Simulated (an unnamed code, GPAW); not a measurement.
**Accuracy in the optics of SnSe2 (model structure)**

Aim: to see which settings the spectrum of SnSe2 (model structure) depends on. The cell was made here by substitution or stacking, whether or not such a phase is known. The cell is first relaxed with the unnamed code.

Method: DFT, revPBE, plane-wave PAW (GPAW data sets), scalar-relativistic, RPA, optical limit, in GPAW 26.7.0.

## Step 1: Starting point

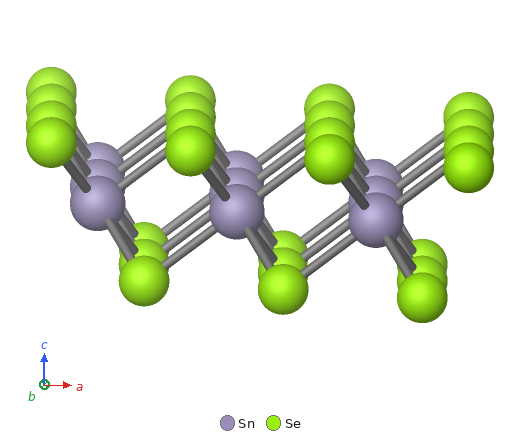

Start, viewed nearly edge on; tin purple, selenium green. 3×3×1 cells are drawn. Bonds to atoms that aren't drawn are left out. Some periodic images of atoms are drawn too.

The cell holds 3 atoms: 1 Sn and 2 Se. Its edges and angles: a = 3.369 Å, b = 3.369 Å, c = 29.639 Å, α = 90.0°, β = 90.0°, γ = 120.0°. All Ti replaced by Sn in a single layer of TiSe2. Vacuum lies along c. The height across the vacuum is the one that the program set for its solve, not the one typed.

## Step 2: Relaxation

The structure was built or cut out here, so it is relaxed before any spectrum is computed.

This step: DFT, revPBE, plane-wave PAW, default files, scalar-relativistic, relaxation (unnamed code).

Input file input.yaml:

```yaml
crystal:
  lattice:
    - [3.3689240015, 0.0, 0.0]
    - [-1.6844620007, 2.9175737687, 0.0]
    - [0.0, 0.0, 19.0644416]
  atoms:
    - { symbol: Sn, position: [0.3333333333, 0.6666666667, 0.5] }
    - { symbol: Se, position: [0.0, 0.0, 0.5765731] }
    - { symbol: Se, position: [0.6666666667, 0.3333333333, 0.4234269] }
  periodic: [true, true, false]
kpoints:
  mp_grid: { grid: [8, 8, 1] }
scf:
  occupations: { method: fermi_dirac, width: 0.05 }
hamiltonian:
  xc: revpbe
output:
  forces: true
  stress: true
  write_density: true
  write_potential: true
  elf: true
  volumetric_format: npy
relax:
  f_tol: 0.02
  max_steps: 50
  cell: {}
```

Launch:

```console
dft run input.yaml --threads 1 --pin off --max-ram 4096MiB --backend cpu --events-out ev --progress --plain --runs-dir out
```

Numbers of over 12 decimals in the logs are rounded to 6 here.

The log of the run:

```text
[...]
F+E_penalty+E_count = -16978.17975863 eV   max|allowed force component| = 3.459e-5 eV/Å   (the final SCF, on the basis selected at the relaxed cell)
  cell:  # Å, volume = 390.7596 Å³
    - [3.901715, -3.3432953620274856e-11, 0]
    - [-1.950858, 3.378985, 0]
    - [0, 0, 29.639294]
  atoms:
    - { symbol: Sn, position: [0.333333, 0.666667, 0.321608] }
    - { symbol: Se, position: [4.32487175224831e-18, 8.649743504599331e-19, 0.375462] }
    - { symbol: Se, position: [0.666667, 0.333333, 0.267753] }
[key lines of the parts left out:]
SCF converged after 7 iterations
Free energy (F): -16978.179759 eV
Fermi energy:    -5.574726 eV
P = ½ c Tr σ = 0.0018 N/m
```

The job ended after 45 s (1 thread of Intel Xeon 6975P-C (Granite Rapids), shared host; peak memory 0.64 GiB).

With the open boundary the program solves in a cell lengthened to 29.6 Å along the normal; volumes below are of that cell.

The steps of the relaxation:

```tsv
step	energy less that of the first step (eV)	largest force component (eV/Å)	volume (Å³)
1	0.0000	5.4094	291.33
2	-1.8012	1.2729	302.80
3	-2.6102	0.6539	332.98
4	-2.9831	0.1713	364.03
5	-3.0500	0.0286	382.79
6	-3.0526	0.0015	387.55
7*	-3.0687	0.0027	387.55
8	-3.0696	0.0061	390.18
9	-3.0696	0.0000	390.76
10*	-3.0697	0.0000	390.76
```

Relaxation steps marked * repeat the geometry before them on a plane-wave basis chosen anew for their cell, so energy and pressure can jump there.

Forces are held to the 12 operations that the run works with; a distortion that breaks them can't arise in this run.

```tsv
cell as run	before	after	change
a (Å)	3.369	3.902	+15.8 %
b (Å)	3.369	3.902	+15.8 %
```

The atoms that moved most (Å, along periodic axes as changes of fractional coordinates times the final cell, across vacuum about the mean position):

```tsv
atom	dx	dy	dz	length
Se2	0.000	0.000	0.136	0.136
Se3	0.000	0.000	-0.136	0.136
```

The relaxed structure:

```
Sn Se
1.0
     3.90172    0.00000    0.00000
    -1.95086    3.37898    0.00000
     0.00000    0.00000   29.63929
Sn Se
1 2
Direct
  0.33333 0.66667 0.32161
  0.00000 0.00000 0.37546
  0.66667 0.33333 0.26775
```

The relaxation ends with a largest force component of 3.5e-5 eV/Å.

## Step 3: Ground state

The self-consistent density comes first; it also tells whether there is a gap, which decides the occupations and the need for a Drude term.

This step: DFT, revPBE, plane-wave PAW (GPAW data sets), scalar-relativistic, ground state (GPAW 26.7.0).

The cell differs from the one that the last finished run ended in (c 29.639 → 19.064 Å).

Input file gs.py:

```python
from ase import Atoms
from ase.dft.bandgap import bandgap
from gpaw import GPAW, PW, FermiDirac

atoms = Atoms(['Sn', 'Se', 'Se'],
              cell=[[3.901715301215, 0.000000000000, 0.000000000000],
                    [-1.950857650608, 3.378984569187, 0.000000000000],
                    [0.000000000000, 0.000000000000, 19.064441600000]],
              scaled_positions=[[0.333333333333, 0.666666666667, 0.500000000000],
                                [0.000000000000, 0.000000000000, 0.583726985900],
                                [0.666666666667, 0.333333333333, 0.416273014100]],
              pbc=[True, True, False])
atoms.calc = GPAW(mode=PW(400), xc='revPBE', kpts={'size': (7, 7, 1), 'gamma': True},
                  occupations=FermiDirac(0.05), maxiter=150, txt='gs.txt')
print('energy (eV)', atoms.get_potential_energy())
print('Fermi level (eV)', atoms.calc.get_fermi_level())
print('valence electrons', atoms.calc.get_number_of_electrons())
print('gap (eV)', bandgap(atoms.calc, output=None)[0])
print('direct gap (eV)', bandgap(atoms.calc, direct=True, output=None)[0])
atoms.calc.write('gs.gpw')
```

Launch:

```console
OMP_NUM_THREADS=1 python gs.py
```

The log of the run:

```text
__  _  _
 | _ |_)|_||  |
 |__||  | ||/\| - 26.7.0

Versions:
  Python: 3.12.14
  ASE:    3.29.0
  Numpy:  2.5.5
  Scipy:  1.18.1
  Libxc:  7.0.0

Input parameters:
  mode=PW(ecut=400.0),
  kpts=MonkhorstPack(size=(7, 7, 1), gamma=True),
  maxiter=150,
  occupations=Occupations(name='fermi-dirac', width=0.05, fixmagmom=False),
  xc=XC(name='revPBE')

Diagonalizing LCAO Hamiltonian
Converting LCAO to pw mode

       Se
[...]
|         15 |         1.935 |     0.000 |
|         16 |         1.935 |     0.000 |

Gap: 0.939 eV
Transition (v -> c):
  (s=0, k=1, n=12, [0.14, 0.00, 0.00]) -> (s=0, k=5, n=13, [0.43, 0.00, 0.00])
Direct/indirect transitions are different
Direct gap: 1.207 eV
Transition at: (s=0, k=5, n=12, [0.43, 0.00, 0.00])
vacuum-level: 3.402  # V

--- standard output ---
energy (eV) -11.140826
Fermi level (eV) -2.150082
valence electrons 26.0
gap (eV) 0.938832
direct gap (eV) 1.207264
[key lines of the parts left out:]
Converged in 10 steps
Free energy:     -11.140837
dipole moment: (-8.102181, -11.893412, 0.000151)  # |e|*Ang
```

Read-outs, printed or worked out from the files:

```
energy                 : -11.14 eV
Fermi energy           : -2.150 eV
gap on the k-mesh      : 0.9388 eV
direct gap on the mesh : 1.207 eV
electrons              : 26
```

There is a gap, 0.94 eV on this mesh (points off the mesh can give less), so no carriers' term is needed.

## Step 4: Bands for the response

The response needs many more empty bands than the density does.

This step: DFT, revPBE, plane-wave PAW (GPAW data sets), scalar-relativistic, bands at fixed density (GPAW 26.7.0).

Input file nscf.py:

```python
from ase.dft.bandgap import bandgap
from gpaw import GPAW, FermiDirac

calc = GPAW('gs.gpw').fixed_density(kpts={'size': (18, 18, 1), 'gamma': True}, nbands=59, convergence={'bands': 53},
                                    occupations=FermiDirac(0.001), txt='nscf.txt')
print('gap (eV)', bandgap(calc, output=None)[0])
print('direct gap (eV)', bandgap(calc, direct=True, output=None)[0])
print('top band over the Fermi level (eV)', min(calc.get_eigenvalues(kpt=k)[52] for k in range(len(calc.get_ibz_k_points()))) - calc.get_fermi_level())
calc.write('full.gpw', mode='all')
```

Launch:

```console
OMP_NUM_THREADS=1 python nscf.py
```

The log of the run:

```text
Diagonalizing LCAO Hamiltonian
Converting LCAO to pw mode
convergence criteria:
- Maximum integral of absolute [eigenst]ate change: 4e-08 eV^2 / valence electron
maximum number of iterations: 150

SCF iterations
|iter     |      energy | eigst |  dens |
|iter:   1||             | +3.50 |       |
|iter:   2||             | +2.11 |       |
|iter:   3||             | +1.19 |       |
[...]
|iter:  13||             | -6.80 |       |
|iter:  14||             | -7.37 |       |
|iter:  15||             | -7.60c|       |
SCF steps: 15
  __  _  _
 | _ |_)|_||  |
 |__||  | ||/\| - 26.7.0

Versions:
  Python: 3.12.14
  ASE:    3.29.0
  Numpy:  2.5.5
  Scipy:  1.18.1
  Libxc:  7.0.0

Input parameters:
  mode=PW(ecut=400.0),
  convergence={'bands': 53},
  gpts=array([18, 18, 90]),
  kpts=MonkhorstPack(size=(18, 18, 1), gamma=True),
  maxiter=150,
  nbands=59,
  occupations=Occupations(name='fermi-dirac', width=0.001, fixmagmom=False),
  parallel={},
  xc=XC(name='revPBE')

--- standard output ---
gap (eV) 0.852011
direct gap (eV) 1.138364
top band over the Fermi level (eV) 18.096820
```

Read-outs, printed or worked out from the files:

```
gap on the k-mesh      : 0.8520 eV
direct gap on the mesh : 1.138 eV
```

## Step 5: Dielectric function, RPA

Transitions between filled and empty bands, summed over the zone, give the optical response, so mesh, band count and broadening shape it.

The induced potential is part of this response.

This step: DFT, revPBE, plane-wave PAW (GPAW data sets), scalar-relativistic, RPA, optical limit (GPAW 26.7.0).

Input file df.py:

```python
from gpaw.response.df import DielectricFunction

df = DielectricFunction('full.gpw', frequencies={'type': 'nonlinear', 'domega0': 0.03, 'omega2': 8},
                        ecut=30,
                        eta=0.1,
                        nbands=53,
                        truncation='2D',
                        txt='df.txt')
for direction in ['x', 'z']:
    df.get_polarizability(xc='RPA', direction=direction, filename=f'df_{direction}.csv')
```

Launch:

```console
OMP_NUM_THREADS=1 python df.py
```

The log of the run:

```text
Using integrator: PointIntegrator
NonLinearFrequencyDescriptor(from 0.000 to 41.402 eV, 440 points)
Nonperiodic BCs:  [False False  True]
Using integrator: PointIntegrator
NonLinearFrequencyDescriptor(from 0.000 to 41.402 eV, 440 points)
Nonperiodic BCs:  [False False  True]

Calculating chi0 body with:
    Ground state adapter containing:
    Number of spins: 1
    Number of kpoints: 324
    Number of irreducible kpoints: 37
    Number of completely occupied states: 13
    Number of partially occupied states: 13

    Linear response parametrization:
    q_c: [0.0, 0.0, 0.0]
[...]
Calculating chi0 optical extensions with:
    Ground state adapter containing:
    Number of spins: 1
    Number of kpoints: 324
    Number of irreducible kpoints: 37
    Number of completely occupied states: 13
    Number of partially occupied states: 13

    Linear response parametrization:
    Number of frequency points: 440
    Planewave cutoff: 30.0
    Number of bands: 53
    Number of planewaves: 95
    Broadening (eta): 0.1
Integrating chi0 head and wings.

Symmetries of q_c:
    Direct symmetries (Uq -> q): 6
    Indirect symmetries (TUq -> q): 6
In total 12 allowed symmetries.

37 groups of equivalent kpoints. 88.580247% reduction.

Integral kind: spectral function wings
```

This step gave:

- static polarisability along x: 4.578 Å

The absorbance of the free sheet, E ∥ x has structure finer than the step of the table below, so its rows give means over 1 eV, whole bins alone (the curve runs from 0 to 18.0 eV). Peaks (eV: height): 3.3: 16.5, 4.7: 17.6, 6.3: 15.5, 8.4: 9.20.

Sum at mesh points, not converged in k; values under the direct gap are tails of Lorentzian lines. Absorbance of the free sheet, E ∥ x against photon energy; means over each step:

```tsv
photon energy (eV)	absorbance of the free sheet, E ∥ x (%)
1	0.226
2	3.00
3	9.62
4	12.3
5	13.0
6	12.8
7	6.70
8	5.88
9	7.83
10	5.10
11	4.69
12	4.06
13	3.39
14	3.63
15	3.44
16	2.50
17	2.07
```

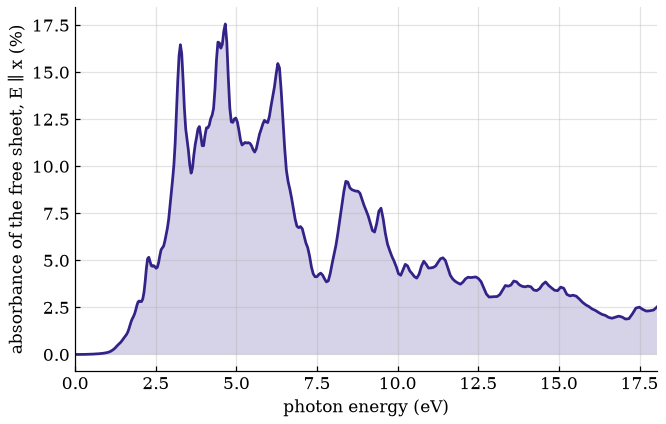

Absorbance of the free sheet, E ∥ x, plotted against photon energy.

## Step 6: Tetrahedron sum

Another way to do the sum over the zone.

df.py: that of step 5 with these lines changed.

```diff
@@ -7,4 +7,5 @@
                         truncation='2D',
+                        integrationmode='tetrahedron integration',
                         txt='df.txt')
-for direction in ['x', 'z']:
+for direction in ['x']:
     df.get_polarizability(xc='RPA', direction=direction, filename=f'df_{direction}.csv')
```

Launch:

```console
OMP_NUM_THREADS=1 python df.py
```

The log of the run:

```text
Using integrator: TetrahedronIntegrator
NonLinearFrequencyDescriptor(from 0.000 to 41.402 eV, 440 points)
Nonperiodic BCs:  [False False  True]
Using integrator: TetrahedronIntegrator
NonLinearFrequencyDescriptor(from 0.000 to 41.402 eV, 440 points)
Nonperiodic BCs:  [False False  True]

Calculating chi0 body with:
    Ground state adapter containing:
    Number of spins: 1
    Number of kpoints: 324
    Number of irreducible kpoints: 37
    Number of completely occupied states: 13
    Number of partially occupied states: 13

    Linear response parametrization:
[...]
37 groups of equivalent kpoints. 88.580247% reduction.

Calculating chi0 optical extensions with:
    Ground state adapter containing:
    Number of spins: 1
    Number of kpoints: 324
    Number of irreducible kpoints: 37
    Number of completely occupied states: 13
    Number of partially occupied states: 13

    Linear response parametrization:
    Number of frequency points: 440
    Planewave cutoff: 30.0
    Number of bands: 53
    Number of planewaves: 95
    Broadening (eta): 0.1
Integrating chi0 head and wings.

Symmetries of q_c:
    Direct symmetries (Uq -> q): 6
    Indirect symmetries (TUq -> q): 6
In total 12 allowed symmetries.

37 groups of equivalent kpoints. 88.580247% reduction.
```

This step gave:

| Item | Value |
| --- | --- |
| static polarisability along x | 4.647 Å |

The tetrahedron sum gives smoother curves; where it departs from the point sum, at least one of the two isn't converged on this mesh.

The absorbance of the free sheet has structure finer than the step of the table below, so its rows give means over 1 eV, whole bins alone (the curve runs from 0 to 18.0 eV). Peaks (eV: height): base run 3.3: 16.5, 4.7: 17.6, 6.3: 15.5, 8.4: 9.20; tetrahedron sum 3.3: 18.1, 4.6: 17.5, 6.3: 14.1, 8.5: 9.06.

The runs together. The absorbance of the free sheet by photon energy; means over each step:

```tsv
photon energy (eV)	base run (%)	tetrahedron sum (%)
1	0.226	0.201
2	3.00	2.91
3	9.62	10.3
4	12.3	12.4
5	13.0	13.5
6	12.8	12.6
7	6.70	6.59
8	5.88	5.73
9	7.83	7.75
10	5.10	5.16
11	4.69	4.70
12	4.06	4.07
13	3.39	3.40
14	3.63	3.74
15	3.44	3.42
16	2.50	2.52
17	2.07	2.19
```

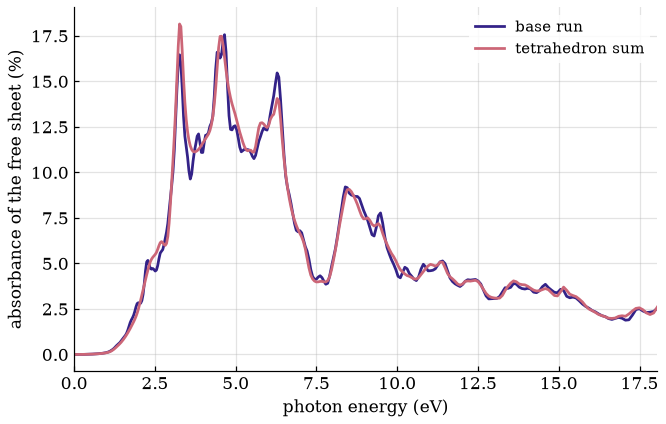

Absorbance of the free sheet against photon energy.

The static polarisability goes from 4.58 to 4.65 Å.

## Step 7: Broadening, 0.5 eV

Only the lines' width or shape changes, not the transitions.

df.py: that of step 6 with these lines changed.

```diff
@@ -4,6 +4,5 @@
                         ecut=30,
-                        eta=0.1,
+                        eta=0.5,
                         nbands=53,
                         truncation='2D',
-                        integrationmode='tetrahedron integration',
                         txt='df.txt')
```

Launch:

```console
OMP_NUM_THREADS=1 python df.py
```

The log of the run:

```text
Using integrator: PointIntegrator
NonLinearFrequencyDescriptor(from 0.000 to 41.402 eV, 440 points)
Nonperiodic BCs:  [False False  True]
Using integrator: PointIntegrator
NonLinearFrequencyDescriptor(from 0.000 to 41.402 eV, 440 points)
Nonperiodic BCs:  [False False  True]

Calculating chi0 body with:
    Ground state adapter containing:
    Number of spins: 1
    Number of kpoints: 324
    Number of irreducible kpoints: 37
    Number of completely occupied states: 13
    Number of partially occupied states: 13

    Linear response parametrization:
    q_c: [0.0, 0.0, 0.0]
[...]
Calculating chi0 optical extensions with:
    Ground state adapter containing:
    Number of spins: 1
    Number of kpoints: 324
    Number of irreducible kpoints: 37
    Number of completely occupied states: 13
    Number of partially occupied states: 13

    Linear response parametrization:
    Number of frequency points: 440
    Planewave cutoff: 30.0
    Number of bands: 53
    Number of planewaves: 95
    Broadening (eta): 0.5
Integrating chi0 head and wings.

Symmetries of q_c:
    Direct symmetries (Uq -> q): 6
    Indirect symmetries (TUq -> q): 6
In total 12 allowed symmetries.

37 groups of equivalent kpoints. 88.580247% reduction.

Integral kind: spectral function wings
```

Read-outs, printed or worked out from the files:

* static polarisability along x: 4.474 Å

The absorbance of the free sheet has structure finer than the step of the table below, so its rows give means over 1 eV, whole bins alone (the curve runs from 0 to 18.0 eV). Peaks (eV: height): base run 3.3: 16.5, 4.7: 17.6, 6.3: 15.5, 8.4: 9.20; broadening, 0.5 eV 4.6: 12.5.

The runs together. Absorbance of the free sheet against photon energy; means over each step:

```tsv
photon energy (eV)	base run (%)	broadening, 0.5 eV (%)
1	0.226	0.451
2	3.00	2.82
3	9.62	7.70
4	12.3	11.1
5	13.0	11.9
6	12.8	11.2
7	6.70	8.03
8	5.88	6.69
9	7.83	7.21
10	5.10	5.65
11	4.69	4.89
12	4.06	4.34
13	3.39	3.82
14	3.63	3.73
15	3.44	3.45
16	2.50	2.82
17	2.07	2.47
```

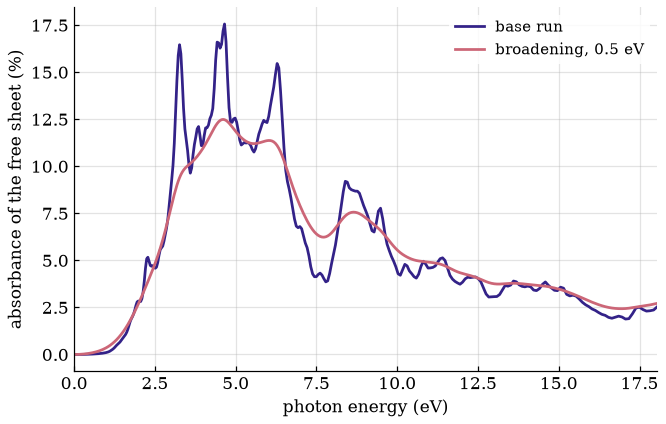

Absorbance of the free sheet, plotted against photon energy.

The static polarisability goes from 4.58 to 4.47 Å.

## Step 8: Fewer bands

Transitions reach only as high as the empty bands summed, and the bands left out also lower the static response.

df.py: that of step 7 with these lines changed.

```diff
@@ -4,4 +4,4 @@
                         ecut=30,
-                        eta=0.5,
-                        nbands=53,
+                        eta=0.1,
+                        nbands=26,
                         truncation='2D',
```

Launch:

```console
OMP_NUM_THREADS=1 python df.py
```

The log of the run:

```text
Using integrator: PointIntegrator
NonLinearFrequencyDescriptor(from 0.000 to 32.111 eV, 403 points)
Nonperiodic BCs:  [False False  True]
Using integrator: PointIntegrator
NonLinearFrequencyDescriptor(from 0.000 to 32.111 eV, 403 points)
Nonperiodic BCs:  [False False  True]

Calculating chi0 body with:
    Ground state adapter containing:
    Number of spins: 1
    Number of kpoints: 324
    Number of irreducible kpoints: 37
    Number of completely occupied states: 13
    Number of partially occupied states: 13

    Linear response parametrization:
    q_c: [0.0, 0.0, 0.0]
[...]
Calculating chi0 optical extensions with:
    Ground state adapter containing:
    Number of spins: 1
    Number of kpoints: 324
    Number of irreducible kpoints: 37
    Number of completely occupied states: 13
    Number of partially occupied states: 13

    Linear response parametrization:
    Number of frequency points: 403
    Planewave cutoff: 30.0
    Number of bands: 26
    Number of planewaves: 95
    Broadening (eta): 0.1
Integrating chi0 head and wings.

Symmetries of q_c:
    Direct symmetries (Uq -> q): 6
    Indirect symmetries (TUq -> q): 6
In total 12 allowed symmetries.

37 groups of equivalent kpoints. 88.580247% reduction.

Integral kind: spectral function wings
```

This step gave:

| Property | Result |
| --- | --- |
| static polarisability along x | 4.540 Å |

The runs together. Absorbance of the free sheet against photon energy; read off at these points:

```tsv
photon energy (eV)	base run (%)	fewer bands (%)
0.0	0	0
1.0	0.107	0.106
2.0	2.83	2.81
3.0	8.97	8.85
3.3	16.0	15.9
4.0	11.3	11.3
4.7	16.6	16.5
5.0	12.5	12.4
6.0	12.5	-
6.3	15.4	-
7.0	6.77	-
8.0	5.11	-
8.4	9.19	-
9.0	7.74	-
10.0	4.43	-
11.0	4.60	-
12.0	3.81	-
13.0	3.07	-
14.0	3.62	-
15.0	3.47	-
16.0	2.46	-
17.0	1.95	-
18.0	2.46	-
```

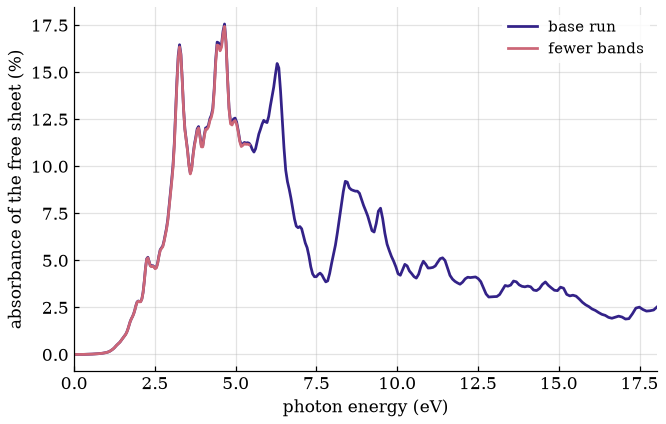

Absorbance of the free sheet, plotted against photon energy.

The static polarisability goes from 4.58 to 4.54 Å.

(Part 1 of 2 ends here.)

[Machine, clock and banner lines and Python warnings are left out of the logs.]

[Logs are printed without paths, hosts, clocks, repeated set-up lines and the standing remarks that a program may print on its own settings, such as how far it seeks lower states.]

[Hosts, paths, dates, database ids (printed as entryN), source tags and the programs' standing remarks are cut or masked in the printed files.]
